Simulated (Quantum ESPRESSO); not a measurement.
# YN: deformation potentials from strained cells

Wanted: volume and shear deformation potentials of YN, with elastic constants from the same runs.

Program: Quantum ESPRESSO 7.5. Level of theory: DFT PBE, scalar-relativistic, plane waves, PseudoDojo norm-conserving pseudopotentials. Results are calculated unless marked as measured.

### Step 1. The starting structure

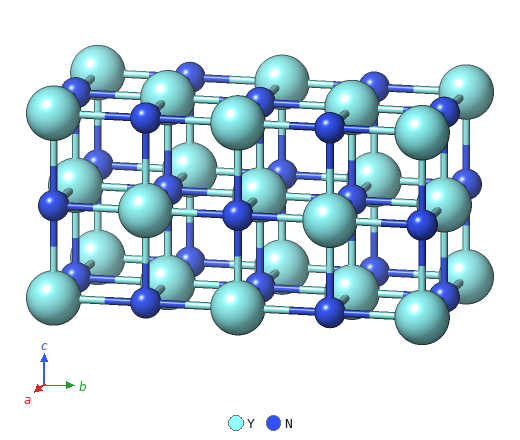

The cell as given, slightly off an axis (yttrium teal, nitrogen blue). 1×2×1 cells are drawn. This picture shows the conventional cell, with its axes. Some periodic images of atoms are drawn too.

As a file:

```cif
data_structure
_symmetry_space_group_name_H-M 'P 1'
_symmetry_Int_Tables_number 1
_cell_length_a 3.4486
_cell_length_b 3.4486
_cell_length_c 3.4486
_cell_angle_alpha 60.000
_cell_angle_beta 60.000
_cell_angle_gamma 60.000
_cell_volume 29.00
loop_
_atom_site_label
_atom_site_type_symbol
_atom_site_fract_x
_atom_site_fract_y
_atom_site_fract_z
_atom_site_occupancy
Y1 Y 0.00000 0.00000 0.00000 1
N2 N 0.50000 0.50000 0.50000 1
```

### Step 2. Ground state

The self-consistent density of the unstrained cell, on which its band runs build.

scf.in reads:

```
 &control
    calculation='scf',
    prefix='x',
    outdir='./tmp',
    pseudo_dir='./pseudo',
    tprnfor=.true.,
    tstress=.true.,
 /
 &system
    ibrav=0,
    nat=2,
    ntyp=2,
    ecutwfc=84.0,
    occupations='smearing',
    smearing='gaussian',
    degauss=0.002,
 /
 &electrons
    conv_thr=1.0d-12,
    mixing_beta=0.7,
    electron_maxstep=100,
 /
ATOMIC_SPECIES
 Y      88.9058  Y.upf
 N      14.0070  N.upf
CELL_PARAMETERS angstrom
     0.000000000    2.438500000    2.438500000
     2.438500000    0.000000000    2.438500000
     2.438500000    2.438500000    0.000000000
ATOMIC_POSITIONS crystal
 Y      0.000000000   0.000000000   0.000000000
 N      0.500000000   0.500000000   0.500000000
K_POINTS automatic
 12 12 12 0 0 0
```

Run with:

```
$ OMP_NUM_THREADS=1 mpirun -n 4 pw.x -nk 4 -in scf.in > scf.out
```

Output:

```text
Program PWSCF v.7.5

     This program is part of the open-source Quantum ESPRESSO suite
     for quantum simulation of materials; please cite
         "P. Giannozzi et al., J. Phys.:Condens. Matter 21 395502 (2009);
         "P. Giannozzi et al., J. Phys.:Condens. Matter 29 465901 (2017);
         "P. Giannozzi et al., J. Chem. Phys. 152 154105 (2020);
     in publications or presentations arising from this work. More details at

[...]
Computing stress (Cartesian axis) and pressure

          total   stress  (Ry/bohr**3)                   (kbar)     P=       29.04
   0.00019741  -0.00000000  -0.00000000           29.04       -0.00       -0.00
  -0.00000000   0.00019741  -0.00000000           -0.00       29.04       -0.00
  -0.00000000  -0.00000000   0.00019741           -0.00       -0.00       29.04

     Writing all to output data dir ./tmp/x.save/ :
     XML data file, charge density, pseudopotentials, collected wavefunctions

   JOB DONE.
[key lines of the parts left out:]
!    total energy              =    -102.59713470 Ry
the Fermi energy is    12.3820 ev
convergence has been achieved in  18 iterations
```

It took 6.3 s on 4 MPI ranks of AMD EPYC 9R45 (Zen 5), shared host; peak memory 0.08 GiB; 24 s of CPU time.

Numbers from this step:

- free energy: -1395.9051 eV
- energy per atom: -697.9526 eV
- volume per atom: 14.50 Å³
- pressure: 2.904 GPa
- gap on the ground-state mesh: 0.1813 eV

The run ends at a pressure of 2.90 GPa.

### Step 3. Effective masses

Central differences along 13 directions give the curvature at each extremum. Two step lengths are used, which the caption names.

bands.in reads:

```
 &control
  verbosity = 'high'
    calculation='bands',
    prefix='x',
    outdir='./tmp',
    pseudo_dir='./pseudo',
 /
 &system
  nbnd = 16
    ibrav=0,
    nat=2,
    ntyp=2,
    ecutwfc=84.0,
    occupations='smearing',
    smearing='gaussian',
    degauss=0.002,
 /
 &electrons
  diago_full_acc = .true.
  diago_thr_init = 1.0d-9
    conv_thr=1.0d-12,
    mixing_beta=0.7,
    electron_maxstep=100,
 /
ATOMIC_SPECIES
 Y      88.9058  Y.upf
 N      14.0070  N.upf
CELL_PARAMETERS angstrom
     0.000000000    2.438500000    2.438500000
     2.438500000    0.000000000    2.438500000
     2.438500000    2.438500000    0.000000000
ATOMIC_POSITIONS crystal
 Y      0.000000000   0.000000000   0.000000000
 N      0.500000000   0.500000000   0.500000000
K_POINTS crystal
 159
   0.000000000 -0.500000000 -0.500000000 1
   0.000000000 -0.484476027 -0.484476027 1
   0.015523973 -0.500000000 -0.484476027 1
   0.015523973 -0.484476027 -0.500000000 1
   0.010977107 -0.489022893 -0.478045787 1
  -0.010977107 -0.489022893 -0.500000000 1
   0.010977107 -0.478045787 -0.489022893 1
  -0.010977107 -0.500000000 -0.489022893 1
      [... 151 more points cut here ...]
```

Run with:

```
$ OMP_NUM_THREADS=1 mpirun -n 4 pw.x -nk 4 -in bands.in > bands.out
```

Output:

```text
[banner, memory and clock lines left out]
Program PWSCF v.7.5

     Atomic positions and unit cell read from directory:
     ./tmp/x.save/

     Message from routine setup:
     using ibrav=0 with symmetry is DISCOURAGED, use correct ibrav instead

     G-vector sticks info

     bravais-lattice index     =            0
     lattice parameter (alat)  =       6.5168  a.u.
     unit-cell volume          =     195.7018 (a.u.)^3
     number of atoms/cell      =            2
     number of atomic types    =            2
     number of electrons       =        16.00
[...]
k =-0.6852 0.0000-0.0000 (  2510 PWs)   bands (ev):

   -28.3312  -9.0068  -8.4725  -8.4725  -0.1940  10.7856  11.9035  11.9035
[...]
k =-0.7071 0.0220-0.0000 (  2516 PWs)   bands (ev):

[...]
k =-0.7071 0.0000 0.0220 (  2516 PWs)   bands (ev):

[...]
[... levels at further points cut ...]
          k =-0.6818-0.0254-0.0254 (  2524 PWs)   bands (ev):

   -28.3313  -9.0032  -8.4800  -8.4703  -0.1808  10.7783  11.7779  11.8752
    12.6081  19.2472  19.6096  20.1907  20.2348  22.6885  23.9353  28.8077

     XML data file, pseudopotentials, collected wavefunctions
```

Elapsed: 6.2 s, on 4 MPI ranks; peak memory 0.08 GiB; 24 s of CPU time.

This step gave:

* gap: 0.1813 eV
* least direct gap at the extrema: 0.5677 eV

Principal masses from central differences at 0.008 and 0.03 1/Å; none where several bands meet, where no mass tensor could be fitted or where the gap at the point is too small for a parabola; 0.04 and 0.08 1/Å away from Γ, extrapolated to zero step, since the plane-wave count jumps with k. Band extrema:

| band | point | k1 | k2 | k3 | valleys in the zone | degeneracy | E - E_VBM (eV) | direct gap there (eV) | m1 (m_e) | m2 (m_e) | m3 (m_e) | DOS mass of one valley (m_e) | conductivity mass (m_e) | non-parabolicity (1/eV) |
| --- | --- | --- | --- | --- | --- | --- | --- | --- | --- | --- | --- | --- | --- | --- |
| conduction | X | 0 | -0.5 | -0.5 | 3 | 1 | 0.1813 | 0.5677 | 0.106 | 0.106 | 1.15 | 0.234 | 0.152 | 0.89 |
| valence | Γ | 0 | 0 | 0 | 1 | 3 | 0 | 3.158 | - | - | - | - | - | - |
| valence | X | 0 | -0.5 | -0.5 | 3 | 2 | -0.3864 | 0.5677 | - | - | - | - | - | - |

The refined gap is 0.181 eV, within a few meV of the value on the ground-state mesh. The valence top is threefold here, which spin–orbit coupling would split.

### Step 4. Ground state of the strained cell: uniform, +1 %

Uniform scaling of the cell gives the volume potentials and the stiffness against it.

The cell differs from the one that the last finished run ended in (a 3.449 → 3.483 Å, b 3.449 → 3.483 Å, c 3.449 → 3.483 Å).

Edit scf.in of step 2 so:

```diff
@@ -18,3 +18,3 @@
  &electrons
-    conv_thr=1.0d-12,
+    conv_thr=1.0d-10,
     mixing_beta=0.7,
@@ -26,5 +26,5 @@
 CELL_PARAMETERS angstrom
-     0.000000000    2.438500000    2.438500000
-     2.438500000    0.000000000    2.438500000
-     2.438500000    2.438500000    0.000000000
+     0.000000000    2.462885000    2.462885000
+     2.462885000    0.000000000    2.462885000
+     2.462885000    2.462885000    0.000000000
 ATOMIC_POSITIONS crystal
@@ -33,2 +33,2 @@
 K_POINTS automatic
- 12 12 12 0 0 0
+ 10 10 10 0 0 0
```

Run with:

```
$ OMP_NUM_THREADS=1 mpirun -n 4 pw.x -nk 4 -in scf.in > scf.out
```

Output:

```text
[banner, memory and clock lines left out]
Program PWSCF v.7.5

     Message from routine setup:
     using ibrav=0 with symmetry is DISCOURAGED, use correct ibrav instead

     G-vector sticks info

     bravais-lattice index     =            0
     lattice parameter (alat)  =       6.5820  a.u.
     unit-cell volume          =     201.6318 (a.u.)^3
     number of atoms/cell      =            2
     number of atomic types    =            2
[...]
Total force =     0.000000     Total SCF correction =     0.000000

     Computing stress (Cartesian axis) and pressure

          total   stress  (Ry/bohr**3)                   (kbar)     P=      -18.93
  -0.00012870  -0.00000000  -0.00000000          -18.93       -0.00       -0.00
  -0.00000000  -0.00012870   0.00000000           -0.00      -18.93        0.00
  -0.00000000   0.00000000  -0.00012870           -0.00        0.00      -18.93

     XML data file, charge density, pseudopotentials, collected wavefunctions
[key lines of the parts left out:]
!    total energy              =    -102.59728648 Ry
the Fermi energy is    11.9807 ev
convergence has been achieved in  16 iterations
```

Wall time 4.3 s (4 MPI ranks); peak memory 0.3 GiB; 16 s of CPU time.

The run ends at a pressure of -1.89 GPa.

### Step 5. Strained cell: uniform, +1 %

The levels at the band extrema in this cell.

bands.in reads:

```
 &control
  verbosity = 'high'
    calculation='bands',
    prefix='x',
    outdir='./tmp',
    pseudo_dir='./pseudo',
 /
 &system
  nbnd = 16
    ibrav=0,
    nat=2,
    ntyp=2,
    ecutwfc=84.0,
    occupations='smearing',
    smearing='gaussian',
    degauss=0.002,
 /
 &electrons
  diago_full_acc = .true.
  diago_thr_init = 1.0d-9
    conv_thr=1.0d-10,
    mixing_beta=0.7,
    electron_maxstep=100,
 /
ATOMIC_SPECIES
 Y      88.9058  Y.upf
 N      14.0070  N.upf
CELL_PARAMETERS angstrom
     0.000000000    2.462885000    2.462885000
     2.462885000    0.000000000    2.462885000
     2.462885000    2.462885000    0.000000000
ATOMIC_POSITIONS crystal
 Y      0.000000000   0.000000000   0.000000000
 N      0.500000000   0.500000000   0.500000000
K_POINTS crystal
 4
   0.000000000  0.500000000  0.500000000 1
   0.500000000  0.000000000  0.500000000 1
   0.500000000  0.500000000  0.000000000 1
   0.000000000  0.000000000  0.000000000 1
```

Run with:

```
$ OMP_NUM_THREADS=1 mpirun -n 4 pw.x -nk 4 -in bands.in > bands.out
```

Output:

```text
[banner, memory and clock lines left out]
Program PWSCF v.7.5

     Atomic positions and unit cell read from directory:
     ./tmp/x.save/

     Message from routine setup:
     using ibrav=0 with symmetry is DISCOURAGED, use correct ibrav instead

     G-vector sticks info

     bravais-lattice index     =            0
     lattice parameter (alat)  =       6.5820  a.u.
     unit-cell volume          =     201.6318 (a.u.)^3
     number of atoms/cell      =            2
     number of atomic types    =            2
     number of electrons       =        16.00
[...]
-28.9010  -9.4958  -9.0138  -9.0138  -0.5262  10.3272  11.4648  11.4648
    12.1045  18.5949  18.8748  19.6013  19.6013  21.9584  23.0451  28.0458

          k = 0.0000 0.7071 0.0000 (  2586 PWs)   bands (ev):

   -28.9010  -9.4958  -9.0138  -9.0138  -0.5262  10.3272  11.4648  11.4648
[...]
k = 0.0000 0.0000 0.7071 (  2586 PWs)   bands (ev):

[...]
k = 0.0000 0.0000 0.0000 (  2685 PWs)   bands (ev):

   -29.0430  -8.7128  -8.7128  -8.7128  -0.9500  11.8740  11.8740  11.8740
    14.9842  14.9842  14.9842  15.8420  16.9163  16.9163  22.6980  34.8356

     XML data file, pseudopotentials, collected wavefunctions
```

Wall time 1.3 s (4 MPI ranks); peak memory 0.3 GiB; 4.5 s of CPU time.

From the highest filled level of the list; bands 1 to 8 are filled. Levels at the listed points:

| k1 | k2 | k3 | band 6 (eV) | band 7 (eV) | band 8 (eV) | band 9 (eV) | band 10 (eV) | band 11 (eV) |
| --- | --- | --- | --- | --- | --- | --- | --- | --- |
| 0 | 0.5 | 0.5 | -1.547 | -0.4093 | -0.4093 | 0.2305 | 6.721 | 7.001 |
| 0.5 | 0 | 0.5 | -1.547 | -0.4093 | -0.4093 | 0.2305 | 6.721 | 7.001 |
| 0.5 | 0.5 | 0 | -1.547 | -0.4093 | -0.4093 | 0.2305 | 6.721 | 7.001 |
| 0 | 0 | 0 | 0 | 0 | 0 | 3.11 | 3.11 | 3.11 |

### Step 6. Ground state of the strained cell: uniform, -1 %

The same strain reversed: the difference of the two runs gives the linear term.

The cell differs from the one that the last finished run ended in (a 3.483 → 3.414 Å, b 3.483 → 3.414 Å, c 3.483 → 3.414 Å).

Edit scf.in of step 4 so:

```diff
@@ -26,5 +26,5 @@
 CELL_PARAMETERS angstrom
-     0.000000000    2.462885000    2.462885000
-     2.462885000    0.000000000    2.462885000
-     2.462885000    2.462885000    0.000000000
+     0.000000000    2.414115000    2.414115000
+     2.414115000    0.000000000    2.414115000
+     2.414115000    2.414115000    0.000000000
 ATOMIC_POSITIONS crystal
```

Run with:

```
$ OMP_NUM_THREADS=1 mpirun -n 4 pw.x -nk 4 -in scf.in > scf.out
```

Output:

```text
[banner, memory and clock lines left out]
Program PWSCF v.7.5

     Message from routine setup:
     using ibrav=0 with symmetry is DISCOURAGED, use correct ibrav instead

     G-vector sticks info

     bravais-lattice index     =            0
     lattice parameter (alat)  =       6.4517  a.u.
     unit-cell volume          =     189.8893 (a.u.)^3
     number of atoms/cell      =            2
     number of atomic types    =            2
[...]
Total force =     0.000000     Total SCF correction =     0.000000

     Computing stress (Cartesian axis) and pressure

          total   stress  (Ry/bohr**3)                   (kbar)     P=       84.23
   0.00057257  -0.00000000  -0.00000000           84.23       -0.00       -0.00
  -0.00000000   0.00057257  -0.00000000           -0.00       84.23       -0.00
  -0.00000000  -0.00000000   0.00057257           -0.00       -0.00       84.23

     XML data file, charge density, pseudopotentials, collected wavefunctions
[key lines of the parts left out:]
!    total energy              =    -102.59488370 Ry
the Fermi energy is    12.7895 ev
convergence has been achieved in  14 iterations
```

Wall time 3.8 s (4 MPI ranks); peak memory 0.3 GiB.

The run ends at a pressure of 8.42 GPa.

### Step 7. Strained cell: uniform, -1 %

Edit bands.in of step 5 so:

```diff
@@ -28,5 +28,5 @@
 CELL_PARAMETERS angstrom
-     0.000000000    2.462885000    2.462885000
-     2.462885000    0.000000000    2.462885000
-     2.462885000    2.462885000    0.000000000
+     0.000000000    2.414115000    2.414115000
+     2.414115000    0.000000000    2.414115000
+     2.414115000    2.414115000    0.000000000
 ATOMIC_POSITIONS crystal
```

Run with:

```
$ OMP_NUM_THREADS=1 mpirun -n 4 pw.x -nk 4 -in bands.in > bands.out
```

Output:

```text
[banner, memory and clock lines left out]
Program PWSCF v.7.5

     Atomic positions and unit cell read from directory:
     ./tmp/x.save/

     Message from routine setup:
     using ibrav=0 with symmetry is DISCOURAGED, use correct ibrav instead

     G-vector sticks info

     bravais-lattice index     =            0
     lattice parameter (alat)  =       6.4517  a.u.
     unit-cell volume          =     189.8893 (a.u.)^3
     number of atoms/cell      =            2
     number of atomic types    =            2
     number of electrons       =        16.00
[...]
-27.7445  -8.5120  -7.9193  -7.9193   0.1449  11.2974  12.3669  12.3669
    12.8517  19.8359  20.3494  20.9460  20.9460  23.3257  24.7408  29.7026

          k = 0.0000 0.7071 0.0000 (  2466 PWs)   bands (ev):

   -27.7445  -8.5120  -7.9193  -7.9193   0.1449  11.2974  12.3669  12.3669
[...]
k = 0.0000 0.0000 0.7071 (  2466 PWs)   bands (ev):

[...]
k = 0.0000 0.0000 0.0000 (  2445 PWs)   bands (ev):

   -27.9309  -7.5504  -7.5504  -7.5504  -0.2435  12.7272  12.7272  12.7272
    15.9292  15.9292  15.9292  17.2528  18.0134  18.0134  23.7496  36.8118

     XML data file, pseudopotentials, collected wavefunctions
```

The job ended after 1.3 s (4 MPI ranks; peak memory 0.3 GiB).

From the highest filled level of the list; bands 1 to 8 are filled. Levels at the listed points:

| k1 | k2 | k3 | band 6 (eV) | band 7 (eV) | band 8 (eV) | band 9 (eV) | band 10 (eV) | band 11 (eV) |
| --- | --- | --- | --- | --- | --- | --- | --- | --- |
| 0 | 0.5 | 0.5 | -1.43 | -0.3603 | -0.3603 | 0.1245 | 7.109 | 7.622 |
| 0.5 | 0 | 0.5 | -1.43 | -0.3603 | -0.3603 | 0.1245 | 7.109 | 7.622 |
| 0.5 | 0.5 | 0 | -1.43 | -0.3603 | -0.3603 | 0.1245 | 7.109 | 7.622 |
| 0 | 0 | 0 | 0 | 0 | 0 | 3.202 | 3.202 | 3.202 |

### Step 8. Ground state of the strained cell: along z, +1 %

A stretch along z lowers the symmetry: it can split degenerate edges and shift valleys on the z axis against those on x and y.

The cell differs from the one that the last finished run ended in (a 3.414 → 3.466 Å, b 3.414 → 3.466 Å, c 3.414 → 3.449 Å, γ 60.0 → 59.7°).

Edit scf.in of step 6 so:

```diff
@@ -26,5 +26,5 @@
 CELL_PARAMETERS angstrom
-     0.000000000    2.414115000    2.414115000
-     2.414115000    0.000000000    2.414115000
-     2.414115000    2.414115000    0.000000000
+     0.000000000    2.438500000    2.462885000
+     2.438500000    0.000000000    2.462885000
+     2.438500000    2.438500000    0.000000000
 ATOMIC_POSITIONS crystal
```

Run with:

```
$ OMP_NUM_THREADS=1 mpirun -n 4 pw.x -nk 4 -in scf.in > scf.out
```

Output:

```text
[banner, memory and clock lines left out]
Program PWSCF v.7.5

     Message from routine setup:
     using ibrav=0 with symmetry is DISCOURAGED, use correct ibrav instead

     G-vector sticks info

     bravais-lattice index     =            0
     lattice parameter (alat)  =       6.5495  a.u.
     unit-cell volume          =     197.6588 (a.u.)^3
     number of atoms/cell      =            2
     number of atomic types    =            2
[...]
Total force =     0.000000     Total SCF correction =     0.000000

     Computing stress (Cartesian axis) and pressure

          total   stress  (Ry/bohr**3)                   (kbar)     P=       12.83
   0.00014090  -0.00000000   0.00000000           20.73       -0.00        0.00
  -0.00000000   0.00014090   0.00000000           -0.00       20.73        0.00
   0.00000000   0.00000000  -0.00002013            0.00        0.00       -2.96

     XML data file, charge density, pseudopotentials, collected wavefunctions
[key lines of the parts left out:]
!    total energy              =    -102.59727231 Ry
the Fermi energy is    12.2532 ev
convergence has been achieved in  14 iterations
```

Run time: 6.8 s. Hardware: 4 MPI ranks; peak memory 0.3 GiB.

The run ends at a pressure of 1.28 GPa.

### Step 9. Strained cell: along z, +1 %

Edit bands.in of step 7 so:

```diff
@@ -28,5 +28,5 @@
 CELL_PARAMETERS angstrom
-     0.000000000    2.414115000    2.414115000
-     2.414115000    0.000000000    2.414115000
-     2.414115000    2.414115000    0.000000000
+     0.000000000    2.438500000    2.462885000
+     2.438500000    0.000000000    2.462885000
+     2.438500000    2.438500000    0.000000000
 ATOMIC_POSITIONS crystal
```

Run with:

```
$ OMP_NUM_THREADS=1 mpirun -n 4 pw.x -nk 4 -in bands.in > bands.out
```

Output:

```text
[banner, memory and clock lines left out]
Program PWSCF v.7.5

     Atomic positions and unit cell read from directory:
     ./tmp/x.save/

     Message from routine setup:
     using ibrav=0 with symmetry is DISCOURAGED, use correct ibrav instead

     G-vector sticks info

     bravais-lattice index     =            0
     lattice parameter (alat)  =       6.5495  a.u.
     unit-cell volume          =     197.6588 (a.u.)^3
     number of atoms/cell      =            2
     number of atomic types    =            2
     number of electrons       =        16.00
[...]
-28.5202  -9.1690  -8.6655  -8.6557  -0.3078  10.6698  11.7228  11.7699
    12.3403  18.9761  19.3855  19.9836  20.0992  22.3999  23.6188  28.5848

          k = 0.0000 0.7107 0.0000 (  2558 PWs)   bands (ev):

   -28.5202  -9.1690  -8.6655  -8.6557  -0.3078  10.6698  11.7228  11.7699
[...]
k = 0.0000 0.0000 0.7036 (  2538 PWs)   bands (ev):

[...]
k = 0.0000 0.0000 0.0000 (  2637 PWs)   bands (ev):

   -28.6773  -8.3385  -8.3289  -8.3289  -0.7215  12.1237  12.1662  12.1662
    15.2362  15.3230  15.3230  16.2782  17.2363  17.3383  23.0431  35.4041

     XML data file, pseudopotentials, collected wavefunctions
```

Run time: 1.3 s. Hardware: 4 MPI ranks; peak memory 0.3 GiB.

From the highest filled level of the list; bands 1 to 8 are filled. Levels at the listed points:

| k1 | k2 | k3 | band 6 (eV) | band 7 (eV) | band 8 (eV) | band 9 (eV) | band 10 (eV) | band 11 (eV) |
| --- | --- | --- | --- | --- | --- | --- | --- | --- |
| 0 | 0.5 | 0.5 | -1.496 | -0.4434 | -0.3963 | 0.1741 | 6.81 | 7.219 |
| 0.5 | 0 | 0.5 | -1.496 | -0.4434 | -0.3963 | 0.1741 | 6.81 | 7.219 |
| 0.5 | 0.5 | 0 | -1.584 | -0.3856 | -0.3856 | 0.202 | 6.837 | 7.176 |
| 0 | 0 | 0 | -0.0425 | 0 | 0 | 3.07 | 3.157 | 3.157 |

(Part 1 of 2 ends here.)

[Launcher and loader lines and one remark on files are left out of these logs.]

[Logs are printed without paths, hosts, clocks, repeated set-up lines and the standing remarks that a program may print on its own settings, such as how far it seeks lower states.]

[Hosts, paths, dates, database ids (printed as entryN), source tags and the programs' standing remarks are cut or masked in the printed files.]
